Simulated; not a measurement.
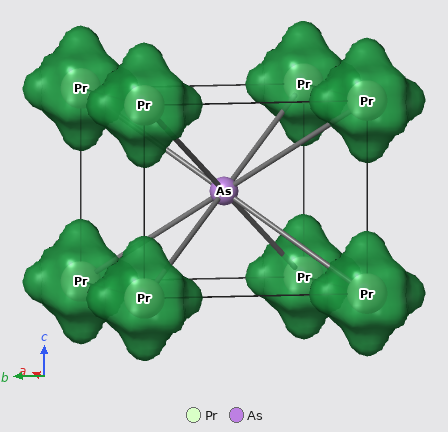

Figure. PrAs. Isosurface of the spin density at +0.2 e/Å³ (green), seen at an oblique angle. Sticks mark near contacts.

Space group P4/mmm; a structure from a database of computed crystals, not necessarily the ambient phase; the SCF solution may not be the lowest one; no Hubbard U on the f states and no spin–orbit coupling; the program warned that a lower state may break the symmetry and an open shell was started evenly filled; spin-polarised.

Theory: the program Kohn-Sham DFT of a periodic cell, PBE, built-in PAW.

Core electrons are frozen (PAW), and the valence fields are smoothed inside the atomic spheres.

```
Pr As
1.0
     3.84458    0.00000    0.00000
     0.00000    3.84458    0.00000
     0.00000    0.00000    3.21401
Pr As
1 1
Direct
  0.00000 0.00000 0.00000
  0.50000 0.50000 0.50000
```

Q: Where is the spin, and how is it ordered?

A: The spin density sits on Pr: +2.2 μB in one cell of 2 atoms, with smaller moments on As (up to −0.09 μB): parallel moments, as they must be, since the calculation's own cell holds one magnetic site. The cell of the calculation (2 atoms) carries 2.3 μB of net spin moment.

Run time: the PBE single point behind this (2 atoms in its input) took 37 s of wall time on 2 threads of Arm Neoverse V2, with a peak memory of 0.54 GiB. Command: `dft run input.yaml --threads 2 --pin off --max-ram 5120MiB --backend cpu --events-out ev --progress --plain --runs-dir out`. The host was shared with other jobs. The program was a development build.
